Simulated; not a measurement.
# (H3Si)2CH2 (CH₈Si₂): single points with varied inputs

How do the results and run time of (H3Si)2CH2 (CH₈Si₂) respond when the settings are drawn wide?

Computed with an electronic-structure code, Gaussian basis. Level: the settings change from run to run.

### Step 1. The relaxed structure

The structure was relaxed beforehand with PBE-D4/def2-SVP.

11 atoms, charge 0, spin multiplicity 1.

Atoms are counted from 1 here; the program's logs count them from 0.

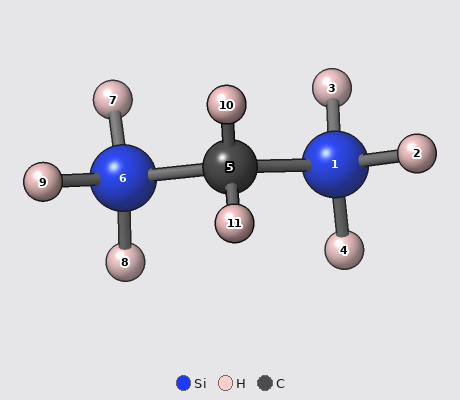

The structure; silicon blue, hydrogen pink, carbon dark grey; atoms are numbered from 1 in the order of the file.

### Step 2. wB97X/def2-SVP

Options: atoms shaken by 0.03 Å.

File in.yaml:

```yaml
crystal:
  periodic: [false, false, false]
  atoms:
    - {symbol: Si, position_ang: [-0.912626, -1.249223, 0.392544]}
    - {symbol: H, position_ang: [-1.576913, -1.776338, 1.620373]}
    - {symbol: H, position_ang: [0.020512, -2.324345, -0.169878]}
    - {symbol: H, position_ang: [-2.009809, -1.014851, -0.663143]}
    - {symbol: C, position_ang: [-0.018776, 0.269167, 0.653249]}
    - {symbol: Si, position_ang: [0.944645, 1.045013, -0.832812]}
    - {symbol: H, position_ang: [1.947444, 0.112872, -1.281873]}
    - {symbol: H, position_ang: [-0.076081, 1.352187, -1.974756]}
    - {symbol: H, position_ang: [1.662524, 2.346511, -0.466219]}
    - {symbol: H, position_ang: [0.810200, 0.107290, 1.499935]}
    - {symbol: H, position_ang: [-0.657936, 1.124166, 1.088427]}
basis:
  gaussian: {orbitals: def2-SVP}
hamiltonian: {xc: {name: wB97X}}
scf: {omitted_lower_state_checks: [starts]}
output: {forces: true}
```

On the command line:

```sh
$ dft run in.yaml --threads 4 --pin off --events-out ev --progress --plain --max-ram 3916MiB
```

The log of the run, shortened:

```text
Functional definition: wB97X
  name "wB97X"
  cite "Chai & Head-Gordon, J. Chem. Phys. 128, 084106 (2008) doi:10.1063/1.2834918"
  cite "Becke, J. Chem. Phys. 107, 8554 (1997) doi:10.1063/1.475007"
[...]
  # The coefficients of nought are those of the uniform gas.
[...]
      + exact_x_lr(omega)
[...]
      + integral(e_c_pw_opposite_spin*poly(b97_u_opposite, 1, cos1, cos2, cos3, cos4))
[...]
893 factors; integrals over basis functions are off by at most 1.1e-3 eV
334 factors; integrals over basis functions are off by at most 7.3e-6 eV
[...]
mean field -16915.92282138 eV, -621.6486976614 hartree, gradient 8.2e-5 eV, S^2 0.000000; 0 other end points of the search recorded, 0 dependent functions left out
[...]
reference -16915.92278874 eV, -621.6486964619 hartree; 21, 21 occupied and 69, 69 virtual orbitals, 893 factors
Total energy: -16915.92278874 eV, -621.6486964619 hartree
Atom 0 at    -0.912626    -1.249223     0.392544 Å, force    -1.353519    -1.964645    -1.285460 eV/Å
Atom 1 at    -1.576913    -1.776338     1.620373 Å, force     0.058869     0.008942     0.051070 eV/Å
Atom 2 at     0.020512    -2.324345    -0.169878 Å, force    -0.348770     0.392840     0.278689 eV/Å
Atom 3 at    -2.009809    -1.014851    -0.663143 Å, force     0.478392    -0.165595     0.496770 eV/Å
Atom 4 at    -0.018776     0.269167     0.653249 Å, force     2.676195     3.261929     2.176307 eV/Å
Atom 5 at     0.944645     1.045013    -0.832812 Å, force    -1.528971     0.908052     0.193922 eV/Å
Atom 6 at     1.947444     0.112872    -1.281873 Å, force     0.671465    -0.676291    -0.423417 eV/Å
Atom 7 at    -0.076081     1.352187    -1.974756 Å, force     0.775740    -0.217370     0.742800 eV/Å
Atom 8 at     1.662524     2.346511    -0.466219 Å, force    -0.411316    -0.552194    -0.031426 eV/Å
Atom 9 at     0.810200     0.107290     1.499935 Å, force    -1.576522     0.203893    -1.625163 eV/Å
Atom 10 at    -0.657936     1.124166     1.088427 Å, force     0.558438    -1.199562    -0.574091 eV/Å
Dipole moment:     0.091443     0.132477     0.174731 e Å
Checks for a lower state left out: starts
```

It took 2 s on 4 threads of AMD EPYC 7B13, shared host.

Largest force 4.747 eV/Å, dipole 1.14 D.

### Step 3. PBE-QIDH/def2-mTZVP

Set apart from the defaults: atoms shaken by 0.03 Å.

File in.yaml:

```yaml
crystal:
  periodic: [false, false, false]
  atoms:
    - {symbol: Si, position_ang: [-0.980102, -1.259594, 0.396980]}
    - {symbol: H, position_ang: [-1.556111, -1.769301, 1.624392]}
    - {symbol: H, position_ang: [0.004861, -2.308034, -0.123040]}
    - {symbol: H, position_ang: [-2.037640, -0.994570, -0.648497]}
    - {symbol: C, position_ang: [0.070398, 0.352989, 0.755580]}
    - {symbol: Si, position_ang: [0.952214, 1.093474, -0.785183]}
    - {symbol: H, position_ang: [1.905504, 0.075851, -1.326042]}
    - {symbol: H, position_ang: [-0.105075, 1.300556, -1.959719]}
    - {symbol: H, position_ang: [1.615898, 2.366836, -0.423736]}
    - {symbol: H, position_ang: [0.774416, 0.157342, 1.518251]}
    - {symbol: H, position_ang: [-0.661778, 1.090795, 1.064917]}
basis:
  gaussian: {orbitals: def2-mTZVP}
hamiltonian: {xc: {name: PBE-QIDH}}
scf: {omitted_lower_state_checks: [starts]}
```

The command is unchanged.

The log of the run, shortened:

```text
Functional definition: PBE-QIDH
  name "PBE-QIDH"
  cite "Brémond, Sancho-García, Pérez-Jiménez & Adamo, J. Chem. Phys. 141, 031101 (2014) doi:10.1063/1.4890314"
  cite "Perdew, Burke & Ernzerhof, Phys. Rev. Lett. 77, 3865 (1996) doi:10.1103/PhysRevLett.77.3865"
[...]
831 factors; integrals over basis functions are off by at most 1.1e-3 eV
[...]
mean field -16905.07483676 eV, -621.2500415797 hartree, gradient 9.5e-6 eV, S^2 0.000000; 0 other end points of the search recorded, 0 dependent functions left out
11 core orbitals not correlated: weight in the atoms' cores, before any rotation towards them, 1.000 or more for the frozen orbitals, at most 0.000 for the correlated occupied ones
reference -16905.07485096 eV, -621.2500421014 hartree; 10, 10 occupied and 66, 66 virtual orbitals, 831 factors
second order -9.42806910 eV of doubles, -0.00000000 eV of singles
Total energy: -16908.21754066 eV, -621.3655338177 hartree
Checks for a lower state left out: starts
```

Wall time 0.95 s (4 threads of AMD EPYC 7B13, shared host).

### Step 4. BCCD(T)/def2-SVP

Set apart from the defaults: finite nuclei.

File in.yaml:

```yaml
crystal:
  periodic: [false, false, false]
  atoms:
    - {symbol: Si, position_ang: [-0.931177, -1.260672, 0.373342]}
    - {symbol: H, position_ang: [-1.587389, -1.773117, 1.627937]}
    - {symbol: H, position_ang: [0.001455, -2.323176, -0.144777]}
    - {symbol: H, position_ang: [-1.999308, -1.021992, -0.660582]}
    - {symbol: C, position_ang: [0.022907, 0.340903, 0.703978]}
    - {symbol: Si, position_ang: [0.917192, 1.050967, -0.806224]}
    - {symbol: H, position_ang: [1.939256, 0.067744, -1.311701]}
    - {symbol: H, position_ang: [-0.067583, 1.322276, -1.912479]}
    - {symbol: H, position_ang: [1.620349, 2.338668, -0.467674]}
    - {symbol: H, position_ang: [0.769976, 0.154275, 1.505640]}
    - {symbol: H, position_ang: [-0.685678, 1.104134, 1.092550]}
basis:
  gaussian: {orbitals: def2-SVP, nuclear_model: gaussian}
hamiltonian: {xc: {name: HF}}
correlation: {method: bccd_t}
scf: {omitted_lower_state_checks: [starts]}
```

The command is unchanged.

The log of the run, shortened:

```text
Functional definition: HF
  name "HF"
  cite "Fock, Z. Phys. 61, 126 (1930) doi:10.1007/BF01340294"
  parent pbe
[...]
892 factors; integrals over basis functions are off by at most 1.2e-3 eV
[...]
mean field -16875.89620279 eV, -620.1777465591 hartree, gradient 1.4e-6 eV, S^2 0.000000; 0 other end points of the search recorded, 0 dependent functions left out
11 core orbitals not correlated: weight in the atoms' cores, before any rotation towards them, 1.000 or more for the frozen orbitals, at most 0.000 for the correlated occupied ones
reference -16875.89620279 eV, -620.1777465591 hartree; 10, 10 occupied and 69, 69 virtual orbitals, 892 factors
second order -9.68522866 eV of doubles, -0.00000000 eV of singles
cycle   1  -10.87261314 eV  change    -1.2e0 eV  update   8.0e-2
[...]
cycle   8  -11.31145629 eV  change   -9.5e-6 eV  update   1.2e-5
perturbative correction -0.30627400 eV, -0.0112553620 hartree
Total energy: -16887.51393308 eV, -620.6046902725 hartree
Checks for a lower state left out: starts
```

It took 1.8 s on 4 threads of AMD EPYC 7B13, shared host.

### Step 5. HSE06/6-31G

Set apart from the defaults: charge +1, multiplicity 2, D3(BJ) dispersion.

Changes to in.yaml since step 4:

```diff
@@ -15,5 +15,7 @@
 basis:
-  gaussian: {orbitals: def2-SVP, nuclear_model: gaussian}
-hamiltonian: {xc: {name: HF}}
-correlation: {method: bccd_t}
+  gaussian: {orbitals: 6-31G}
+total_charge: 1
+magnetization: {spin_polarized: true, initial_magnetization: 1}
+hamiltonian: {xc: {name: HSE06}, dispersion: d3bj}
 scf: {omitted_lower_state_checks: [starts]}
+output: {forces: true}
```

Same command.

The log of the run:

```text
Functional definition: HSE06
  name "HSE06"
  cite "Heyd, Scuseria & Ernzerhof, J. Chem. Phys. 118, 8207 (2003) doi:10.1063/1.1564060"
  cite "Krukau, Vydrov, Izmaylov & Scuseria, J. Chem. Phys. 125, 224106 (2006) doi:10.1063/1.2404663"
  cite "Heyd & Scuseria, J. Chem. Phys. 120, 7274 (2004) doi:10.1063/1.1668634"
  cite "Ernzerhof & Perdew, J. Chem. Phys. 109, 3313 (1998) doi:10.1063/1.476928"
  cite "Perdew, Burke & Ernzerhof, Phys. Rev. Lett. 77, 3865 (1996) doi:10.1103/PhysRevLett.77.3865"
  parent pbe
  parameter a = 0.25
  parameter omega = 0.11/bohr
  # The whole range is PBE's own exchange, as in plane waves. The composition of these papers is wPBEh.
  exchange = pbe_x - a*pbe_x_sr(omega) + a*exact_x_sr(omega)
  correlation = pbe_c
these checks for a lower state are left out or cut short: starts
663 factors; integrals over basis functions are off by at most 1.8e-4 eV
128 factors; integrals over basis functions are off by at most 4.7e-7 eV
mean field evaluation 1: about -16890.9304 eV, gradient 4.1e1 eV
mean field evaluation 2: about -16878.1787 eV, gradient 5.6e1 eV
mean field evaluation 4: about -16899.8714 eV, gradient 3.4e0 eV
mean field evaluation 8: about -16900.1328 eV, gradient 3.3e-1 eV
mean field evaluation 16: about -16900.1340 eV, gradient 1.3e-3 eV
mean field -16900.13402546 eV, -621.0684701132 hartree, gradient 1.1e-5 eV, S^2 0.759120; 0 other end points of the search recorded, 0 dependent functions left out
the calculation of the forces begins
reference -16900.13406347 eV, -621.0684715103 hartree; 21, 20 occupied and 30, 31 virtual orbitals, 663 factors
Total energy: -16900.29231968 eV, -621.0742873185 hartree
Atom 0 at    -0.931177    -1.260672     0.373342 Å, force    -0.376500    -1.723885    -2.829438 eV/Å
Atom 1 at    -1.587389    -1.773117     1.627937 Å, force     0.082799     0.458636     0.898347 eV/Å
Atom 2 at     0.001455    -2.323176    -0.144777 Å, force    -0.080720     0.174779     0.165017 eV/Å
Atom 3 at    -1.999308    -1.021992    -0.660582 Å, force     0.139442     0.059510     0.210054 eV/Å
Atom 4 at     0.022907     0.340903     0.703978 Å, force     0.116080     1.729133     3.570844 eV/Å
Atom 5 at     0.917192     1.050967    -0.806224 Å, force     0.190633    -1.162104    -3.119177 eV/Å
Atom 6 at     1.939256     0.067744    -1.311701 Å, force    -0.129622     0.128862     0.184950 eV/Å
Atom 7 at    -0.067583     1.322276    -1.912479 Å, force     0.094941     0.022134     0.233195 eV/Å
Atom 8 at     1.620349     2.338668    -0.467674 Å, force    -0.029344     0.425019     0.917841 eV/Å
Atom 9 at     0.769976     0.154275     1.505640 Å, force    -0.330510     0.151251    -0.205939 eV/Å
Atom 10 at    -0.685678     1.104134     1.092550 Å, force     0.322800    -0.263333    -0.025696 eV/Å
Dipole moment:     0.010602     0.164855     0.339692 e Å
Checks for a lower state left out: starts
```

Wall time 1.5 s (4 threads of AMD EPYC 7B13, shared host).

Largest force 3.969 eV/Å, ⟨S²⟩ 0.759.

### Step 6. The runs in one table

```tsv
level	charge	multiplicity	geometry	functions	energy (eV)	time
wB97X/def2-SVP	0	1	shaken	90	-16915.923	2 s
PBE-QIDH/def2-mTZVP	0	1	shaken	87	-16908.218	0.95 s
BCCD(T)/def2-SVP	0	1	relaxed	90	-16887.514	1.8 s
HSE06/6-31G	1	2	relaxed	51	-16900.292	1.5 s
```

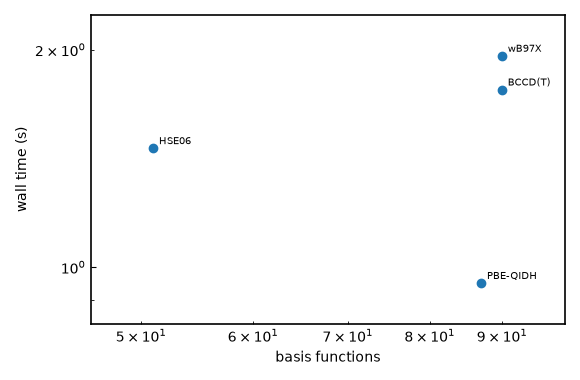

Wall time against the number of basis functions (shared host).

### Step 7. What came out

```
quantity                        value
    runs                            4
quickest  PBE-QIDH/def2-mTZVP, 0.95 s
 slowest          wB97X/def2-SVP, 2 s
```

**Reading.** The runs differ in state or geometry as well as level, so their energies can't be set against each other. Run time spans a factor of 2, from PBE-QIDH/def2-mTZVP to wB97X/def2-SVP. The jobs differ in tasks and options as well as level.
